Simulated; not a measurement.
# Relaxation around Pb on the B site in BP

Pb on the B site in BP, a crystal with space group F4̄3m: charge state −1, in a supercell of 54 atoms. The atoms were relaxed with r²SCAN.

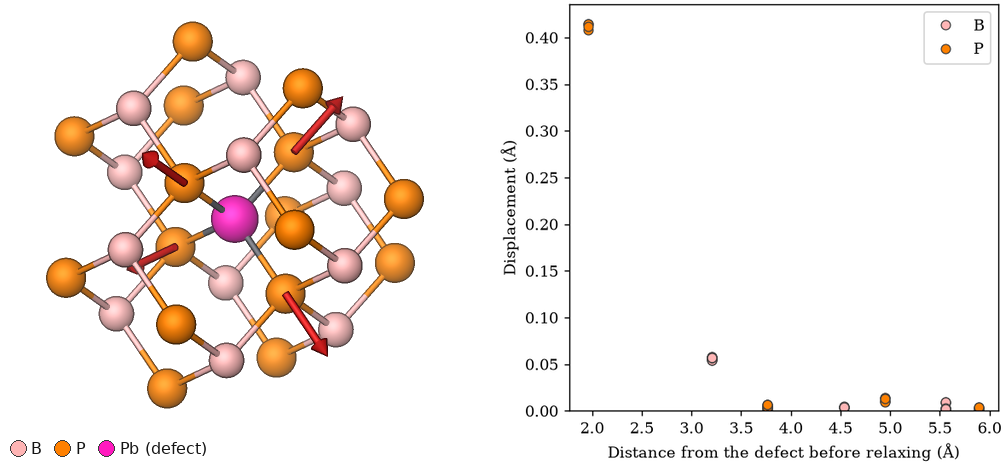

Left: the surroundings of the defect before relaxing, with arrows 4 times as long as the displacements. Right: how far each other atom moves.

The nearest neighbours of the Pb atom are four P. Their distance from it grows from 1.96 to 2.38 Å on average. The largest displacement of another atom is 0.41 Å; beyond 4.8 Å, half the shortest distance between a defect and its periodic image, no atom moves by more than 0.02 Å.

Run time: 90 s on 4 threads of Intel Xeon Platinum 8559C (Emerald Rapids), shared host (relaxation of atoms, r2SCAN, B26P27Pb, 54 atoms, charge -1, k-mesh 2×2×2, cutoff 500 eV).
